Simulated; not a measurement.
**Magnetic state of LiVCuO4 from several starts**

Wanted: the moments of LiVCuO4 and the energy of each order that was tried.

Method: PBE with U = 6 eV on Cu d and U = 3.2 eV on V d; plane-wave spin-polarised DFT, collinear, default PAW files, self-consistent single point.

Experimental background.

For LiCuVO4, orthorhombic (flux-grown single crystal, helical phase), “Anisotropic spin fluctuations in the quasi one-dimensional frustrated magnet LiCuVO4” (2013, arxiv:1307.2346) gives, by analysis of 7Li NMR line shape: moment (Cu ordered moment in helical state, H along a, 4 T) 0.25 μB [estimated from NMR line shape with an assumed helical structure and hyperfine couplings …].

### Step 1. The structure

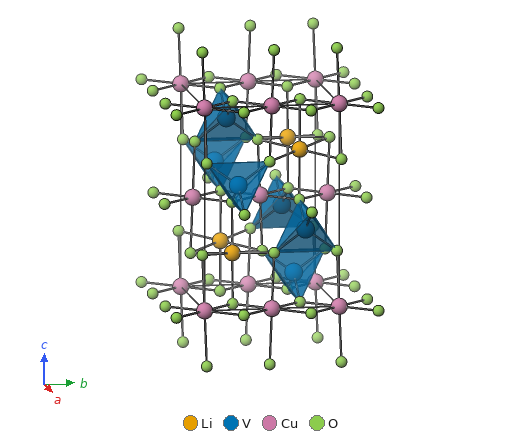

Start, viewed slightly off an axis; lithium orange, vanadium blue, copper pink, oxygen green. This picture shows the conventional cell, with its axes. Some periodic images of atoms are drawn too.

### Step 2. Run 1 (ferro ++++)

The density is converged from the given moments; the state reached depends on that start.

All moments start parallel, the simplest order.

File input.yaml:

```yaml
crystal:
  lattice:
    - [-2.831, 2.9045, 4.379]
    - [2.831, -2.9045, 4.379]
    - [2.831, 2.9045, -4.379]
  atoms:
    - { symbol: Li, position: [0.0, 0.0, 0.5] }
    - { symbol: Li, position: [0.0, 0.5, 0.0] }
    - { symbol: V, position: [0.636, 0.386, 0.25], spin: 2.0 }
    - { symbol: V, position: [0.364, 0.614, 0.75], spin: 2.0 }
    - { symbol: Cu, position: [0.0, 0.0, 0.0], spin: 1.0 }
    - { symbol: Cu, position: [0.5, 0.0, 0.5], spin: 1.0 }
    - { symbol: O, position: [0.2912, 0.2748, 0.0164] }
    - { symbol: O, position: [0.7584, 0.2748, 0.4836] }
    - { symbol: O, position: [0.7088, 0.7252, 0.9836] }
    - { symbol: O, position: [0.2416, 0.7252, 0.5164] }
    - { symbol: O, position: [0.2493, 0.2345, 0.4852] }
    - { symbol: O, position: [0.2493, 0.7641, 0.0148] }
    - { symbol: O, position: [0.7507, 0.2359, 0.9852] }
    - { symbol: O, position: [0.7507, 0.7655, 0.5148] }
magnetization:
  spin_polarized: true
kpoints:
  mp_grid: { grid: [6, 6, 6] }
hamiltonian:
  xc: pbe
  hubbard:
    sites: [{ species: Cu, l: d, u_eff: 6.0 }, { species: V, l: d, u_eff: 3.2 }]
scf:
  occupations: { method: fermi_dirac, width: 0.1 }
checkpoint:
  write: ground.run
  compress: false
  write_wavefunctions: false
  write_every: 100000
```

Started as:

```sh
dft run input.yaml --threads 4 --pin off --max-ram 15360MiB --backend cpu --events-out ev --progress --plain --runs-dir out
```

Numbers of over 12 decimals in the logs are rounded to 6 here.

The log of the run:

```text
Li: projections on atomic orbitals take those of the free atom 1s2 2s1, of charge +0.00 (hamiltonian.pseudopotentials.projection_atoms); the dataset's partial waves leave at most 8.9e-11 of an orbital's norm unspanned inside its sphere
V: projections on atomic orbitals take those of the free atom [Ne] 3s2 3p6 3d3 4s2, of charge +0.00 (hamiltonian.pseudopotentials.projection_atoms); the dataset's partial waves leave at most 5.8e-7 of an orbital's norm unspanned inside its sphere
Cu: projections on atomic orbitals take those of the free atom [Ne] 3s2 3p6 3d10 4s1, of charge +0.00 (hamiltonian.pseudopotentials.projection_atoms); the dataset's partial waves leave at most 2.0e-6 of an orbital's norm unspanned inside its sphere
O: projections on atomic orbitals take those of the free atom [He] 2s2 2p4, of charge +0.00 (hamiltonian.pseudopotentials.projection_atoms); the dataset's partial waves leave at most 1.9e-8 of an orbital's norm unspanned inside its sphere
Engine: dft, aarch64-unknown-linux-gnu
Pseudopotentials: kind: paw
Pseudopotential: Li, paw, valence charge 3, recommended cutoff 420 eV (normal), Li.paw
Pseudopotential: V, paw, valence charge 13, recommended cutoff 420 eV (normal), V.paw
Pseudopotential: Cu, paw, valence charge 19, recommended cutoff 420 eV (normal), Cu.paw
Pseudopotential: O, paw, valence charge 6, recommended cutoff 420 eV (normal), O.paw
Functional definition: PBE
  parameter kappa = 0.804
  parameter beta = 0.066725
  exchange = pbe_x(kappa = kappa, mu = beta*pi^2/3)
  correlation = pbe_c(beta = beta)
Crystal: 14 atoms, lattice volume = 144.028 Å³
Basis set: ecut = 420 eV, 2795 PW (Γ)
Bands: 76, of which v1, the nominal top of the filled ones, is band 59 counted from 1 (58 counted from 0)
Symmetry: 8 space group operations
Space group: Imma (ITA 74), of the structure as read, at distance tolerance 5.2e-5 Å
Magnetic group: BNS 74.554 (UNI 652), of the structure as read, at distance tolerance 5.2e-5 Å
k-points: 46 of 216
Non-local potential: Li, projectors of the file, l = 0: 3, l = 1: 2, l = 2: 1
Non-local potential: V, projectors of the file, l = 0: 3, l = 1: 2, l = 2: 3, l = 3: 1
Non-local potential: Cu, projectors of the file, l = 0: 3, l = 1: 2, l = 2: 3, l = 3: 1
Non-local potential: O, projectors of the file, l = 0: 2, l = 1: 2, l = 2: 1
PAW form: soft (Blöchl's): semilocal exchange-correlation on the pseudo side does not see the compensation charge
PAW one-centre angular grid: Li, 110 points (default); XC on 64 Gauss nodes
PAW one-centre angular grid: V, 590 points (default); XC on 64 Gauss nodes
PAW one-centre angular grid: Cu, 590 points (default); XC on 64 Gauss nodes
PAW one-centre angular grid: O, 110 points (default); XC on 64 Gauss nodes
Initial density: superposition of atomic densities (chi_scale 0.1, normalization cell, long waves kept (reshape's long-wave potential 0.05 eV rms))
Starting moments: Σ|m| = 6 μB on 4 of 14 sites
Initial wavefunctions: pseudopotential atomic-orbital guess
Functional: x = pbe(κ = 0.804, μ = 0.219515), c = pbe(β = 0.066725)
SCF iter   1: F=—  HF=-24019.620097 eV  |F-HF|=—  |Δ(HF+E_count)|=         —  Δρ=1.15e-1 (↑4.24e-2 ↓1.15e-1)  dr2=1.22e1  dr2_m=6.00e0  M=1.128 μB ∫|m|=3.017 μB  β_m=0.30  ethr=3.10e-3  ⟨swp⟩=5.8  Hψ=23773  notcnv=0  defer=52
preconditioner: auto → Kerker (q_TF=auto, 2.639 Å⁻¹)  [metal: Δε(μ)=0.016 eV  Ē_g=11.795 eV  σ=0.100 eV  W_gap=0.04  n_scr=54 (ndim 8)  ℏωp=28.0 eV  f_vac=0.000  D(μ)=5.71/eV (n_scr^D=58)]
spin=Collinear: Kerker preconditioning applied to the charge; magnetization (m = ρ↑ − ρ↓) channel mixes plain (no charge-response kernel on spin).
SCF iter   2: F=—  HF=-24018.369591 eV  |F-HF|=—  |Δ(HF+E_count)|=    1.25e0  Δρ=5.41e-2 (↑4.18e-2 ↓5.41e-2)  dr2=2.10e0  dr2_m=2.47e0  M=1.508 μB ∫|m|=3.124 μB  β_m=0.30  ethr=3.10e-3  ⟨swp⟩=2.0  Hψ=14248  notcnv=0  defer=751
SCF iter   3: F=—  HF=-24018.848842 eV  |F-HF|=—  |Δ(HF+E_count)|=   4.79e-1  Δρ=3.77e-2 (↑3.14e-2 ↓3.77e-2)  dr2=9.98e-1  dr2_m=1.28e0  M=1.711 μB ∫|m|=3.097 μB  β_m=0.30  ethr=1.78e-3  ⟨swp⟩=2.0  Hψ=8846  notcnv=0  defer=722
SCF iter   4: F=—  HF=-24019.466936 eV  |F-HF|=—  |Δ(HF+E_count)|=   6.18e-1  Δρ=2.54e-2 (↑2.54e-2 ↓2.48e-2)  dr2=1.79e-1  dr2_m=7.67e-1  M=1.885 μB ∫|m|=3.071 μB  β_m=0.30  ethr=8.46e-4  ⟨swp⟩=2.0  Hψ=10867  notcnv=0  defer=722
SCF iter   5: F=—  HF=-24019.927227 eV  |F-HF|=—  |Δ(HF+E_count)|=   4.60e-1  Δρ=2.27e-2 (↑2.12e-2 ↓2.27e-2)  dr2=3.36e-1  dr2_m=5.36e-1  M=1.972 μB ∫|m|=3.019 μB  β_m=0.30  ethr=1.52e-4  ⟨swp⟩=2.3  Hψ=10991  notcnv=0  defer=722
SCF iter   6: F=—  HF=-24020.165268 eV  |F-HF|=—  |Δ(HF+E_count)|=   2.38e-1  Δρ=1.66e-2 (↑1.64e-2 ↓1.66e-2)  dr2=4.09e-2  dr2_m=3.54e-1  M=1.986 μB ∫|m|=2.894 μB  β_m=0.30  ethr=1.52e-4  ⟨swp⟩=2.0  Hψ=10966  notcnv=0  defer=720
SCF iter   7: F=—  HF=-24020.340877 eV  |F-HF|=—  |Δ(HF+E_count)|=   1.76e-1  Δρ=1.43e-2 (↑1.33e-2 ↓1.43e-2)  dr2=1.66e-2  dr2_m=2.48e-1  M=1.993 μB ∫|m|=2.798 μB  β_m=0.30  ethr=3.46e-5  ⟨swp⟩=2.0  Hψ=10692  notcnv=0  defer=720
SCF iter   8: F=—  HF=-24020.468039 eV  |F-HF|=—  |Δ(HF+E_count)|=   1.27e-1  Δρ=1.18e-2 (↑1.18e-2 ↓1.17e-2)  dr2=1.31e-2  dr2_m=1.80e-1  M=1.997 μB ∫|m|=2.698 μB  β_m=0.30  ethr=1.41e-5  ⟨swp⟩=2.0  Hψ=9675  notcnv=0  defer=720
SCF iter   9: F=—  HF=-24020.552397 eV  |F-HF|=—  |Δ(HF+E_count)|=   8.44e-2  Δρ=1.06e-2 (↑9.81e-3 ↓1.06e-2)  dr2=2.61e-2  dr2_m=1.33e-1  M=1.998 μB ∫|m|=2.616 μB  β_m=0.30  ethr=1.11e-5  ⟨swp⟩=2.2  Hψ=9756  notcnv=0  defer=718
SCF iter  10: F=—  HF=-24020.607072 eV  |F-HF|=—  |Δ(HF+E_count)|=   5.47e-2  Δρ=8.41e-3 (↑8.41e-3 ↓8.11e-3)  dr2=2.25e-2  dr2_m=8.29e-2  M=1.998 μB ∫|m|=2.519 μB  β_m=0.30  ethr=1.11e-5  ⟨swp⟩=2.1  Hψ=12852  notcnv=0  defer=662
[...]
spin-set hold released at iteration 14 (site moments contracting): the magnetisation degrees of freedom join the quasi-Newton model from the next iteration; the mixer history was flushed
SCF iter  15: F=—  HF=-24020.709649 eV  |F-HF|=—  |Δ(HF+E_count)|=   8.39e-3  Δρ=4.29e-3 (↑3.56e-3 ↓4.29e-3)  dr2=5.36e-3  dr2_m=1.95e-2  M=2.000 μB ∫|m|=2.267 μB  β_m=0.65  ethr=2.81e-6  ⟨swp⟩=2.0  Hψ=12293  notcnv=0  defer=569
SCF iter  16: F=—  HF=-24020.733469 eV  |F-HF|=—  |Δ(HF+E_count)|=   2.38e-2  Δρ=3.44e-3 (↑2.42e-3 ↓3.44e-3)  dr2=2.45e-2  dr2_m=4.38e-3  M=2.000 μB ∫|m|=2.134 μB  β_m=0.56  ethr=2.81e-6  ⟨swp⟩=2.0  Hψ=12284  notcnv=0  defer=563
SCF iter  17: F=—  HF=-24020.729534 eV  |F-HF|=—  |Δ(HF+E_count)|=   3.93e-3  Δρ=8.03e-4 (↑4.18e-4 ↓8.03e-4)  dr2=7.26e-4  dr2_m=3.73e-4  M=2.000 μB ∫|m|=2.111 μB  β_m=0.78  ethr=2.81e-6  ⟨swp⟩=2.1  Hψ=12356  notcnv=0  defer=561
SCF iter  18: F=—  HF=-24020.730429 eV  |F-HF|=—  |Δ(HF+E_count)|=   8.95e-4  Δρ=8.86e-4 (↑5.22e-4 ↓8.86e-4)  dr2=1.19e-3  dr2_m=2.89e-4  M=2.000 μB ∫|m|=2.111 μB  β_m=0.89  ethr=6.15e-7  ⟨swp⟩=2.0  Hψ=10588  notcnv=0  defer=516
SCF iter  19: F=—  HF=-24020.730673 eV  |F-HF|=—  |Δ(HF+E_count)|=   2.44e-4  Δρ=7.63e-4 (↑2.02e-4 ↓7.63e-4)  dr2=1.21e-3  dr2_m=1.19e-4  M=2.000 μB ∫|m|=2.111 μB  β_m=0.95  ethr=6.15e-7  ⟨swp⟩=2.0  Hψ=10800  notcnv=0  defer=516
SCF iter  20: F=—  HF=-24020.730688 eV  |F-HF|=—  |Δ(HF+E_count)|=   1.48e-5  Δρ=2.91e-4 (↑2.91e-4 ↓2.59e-4)  dr2=3.33e-4  dr2_m=1.50e-5  M=2.000 μB ∫|m|=2.113 μB  β_m=0.79  ethr=6.15e-7  ⟨swp⟩=2.6  Hψ=10143  notcnv=0  defer=516
SCF iter  21: F=—  HF=-24020.730612 eV  |F-HF|=—  |Δ(HF+E_count)|=   7.55e-5  Δρ=8.06e-5 (↑6.59e-5 ↓8.06e-5)  dr2=1.92e-5  dr2_m=1.69e-6  M=2.000 μB ∫|m|=2.113 μB  β_m=0.77  ethr=2.82e-7  ⟨swp⟩=2.1  Hψ=11423  notcnv=0  defer=516
SCF iter  22: F=—  HF=-24020.730612 eV  |F-HF|=—  |Δ(HF+E_count)|=   1.04e-7  Δρ=2.36e-5 (↑2.09e-5 ↓2.36e-5)  dr2=1.18e-6  dr2_m=2.76e-7  M=2.000 μB ∫|m|=2.114 μB  β_m=0.88  ethr=1.62e-8  ⟨swp⟩=2.0  Hψ=9904  notcnv=0  defer=516
SCF iter  23: F=—  HF=-24020.730613 eV  |F-HF|=—  |Δ(HF+E_count)|=   5.34e-7  Δρ=5.91e-6 (↑5.44e-6 ↓5.91e-6)  dr2=1.89e-7  dr2_m=7.06e-9  M=2.000 μB ∫|m|=2.114 μB  β_m=0.89  ethr=9.96e-10  ⟨swp⟩=2.0  Hψ=9321  notcnv=0  defer=516
SCF iter  24: F=-24020.730613 eV  HF=-24020.730613 eV  |F-HF|=2.99e-8  |Δ(HF+E_count)|=   4.69e-9  Δρ=3.83e-6 (↑1.69e-6 ↓3.83e-6)  dr2=5.23e-8  dr2_m=2.56e-9  M=2.000 μB ∫|m|=2.114 μB  ethr=8.47e-11  ⟨swp⟩=2.0  Hψ=12788  notcnv=0
SCF 1 converged in 24 iterations: F = -24020.730613 eV  dr2 = 5.23e-8
  greatest PAW one-centre occupation: 1.000 electrons in one spin orbital (limit 2), on the Cu atom at site 5 (counted from 0), in its partial waves of l = 0
SCF converged after 24 iterations
Magnetization: 1.9998 μB (59.9999 up, 58.0001 down)
Absolute magnetization: 2.0852 μB (∫|ρ↑−ρ↓|, with the PAW one-centre terms)
Spin contamination: 0.0044 ħ² per cell (⟨S²⟩ above its minimum at these occupations)
Per-site moments (μB) at R_I (Å): [(0.000129096, 0.869742), (0.000129096, 0.869742), (0.018873, 0.688994), (0.018873, 0.688994), (0.674859, 0.812792), (0.674859, 0.812792), (0.012950, 0.688994), (0.012950, 0.688994), (0.012950, 0.688994), (0.012950, 0.688994), (0.110915, 0.744445), (0.110915, 0.744445), (0.110915, 0.744445), (0.110915, 0.744445)]
Free energy (F): -24020.730613 eV
Harris-Foulkes:  -24020.730613 eV  (|F-HF|=2.99e-8)
Internal energy: -24020.730358 eV  (E = F + TS)
E sigma→0 (E₀):  -24020.730486 eV
Entropy (-TS):   -0.000254 eV (-0.018 meV/atom)
Fermi energy:    8.094942 eV
--- Per-component energies (eV) ---
  E_band       = -1784.457348
  E_kinetic    = 2708.621243
  E_local      = -16520.955977  (includes V_loc(G=0)·N_el)
  E_nonlocal   = 994.119399
  E_hartree    = 7004.384166
  E_xc         = -1049.166750
  E_vxc        = -1338.935719  (∫ρ·V_xc dr)
  E_hubbard    = 8.678364  (on-site DFT+U / exact-exchange correction)
  E_vhub       = -48.802838  (the Hubbard potential's part of the band-sum identity)
  E_paw        = -6845.297776  (= ΣΔE_a)
  E_vpaw       = -1587.277250  (= ΣTr[D̂ρ^β])
  E_aug_tail   = 0.020822  (compensation charges beyond the density's cutoff)
  E_ewald      = -10321.133850
  E_smearing   = -0.000254  (= −TS)
  E_closure    = 0.000000  (closes the sum)
  Σ components = -24020.730613   (vs F -24020.730613, Δ=0.00e0)
Occupation matrices written to <dir>
```

Wall time 41 s (4 threads of Arm Neoverse V1, shared host); peak memory 1.2 GiB.

The column dr2 measures how far the density is from self-consistency, as an energy; F and HF (Harris–Foulkes) agree once it is small.

Site moment by atom:

```csv
atom,site moment (μB)
Li1,0.000
Li2,0.000
V3,0.019
V4,0.019
Cu5,0.675
Cu6,0.675
O7,0.013
O8,0.013
O9,0.013
O10,0.013
O11,0.111
O12,0.111
O13,0.111
O14,0.111
```

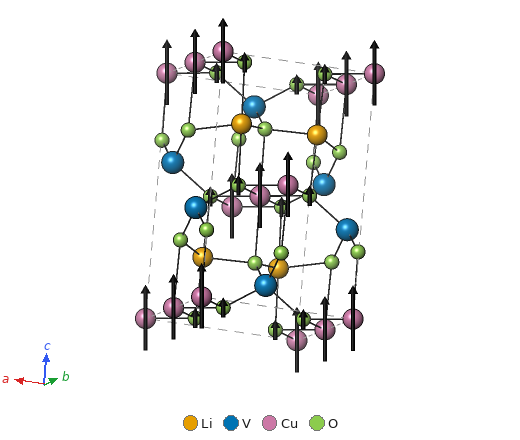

Site moment as arrows, the longest 0.675 μB. Up and down stand for the sign. Arrows give size and sign along the axis of quantisation, drawn up and down the page. Each arrow also spans its atom, so small moments look longer than they are. Some periodic images of atoms are drawn too.

The run ends ferromagnetic, with moments up to 0.675 μB; some typed moments fell under 0.15 μB.

(Continued in part 2 of 3.)

[Logs and program files are shortened in this print: banners, set-up blocks, solver, clock and traceback lines can be left out without a mark of their own.]

[Logs are printed without paths, hosts, clocks, repeated set-up lines and the standing remarks that a program may print on its own settings, such as how far it seeks lower states.]

[Hosts, paths, dates, database ids (printed as entryN), source tags and the programs' standing remarks are cut or masked in the printed files.]

[Where a cell is said to come from a database of computed structures, the database is the Materials Project.]
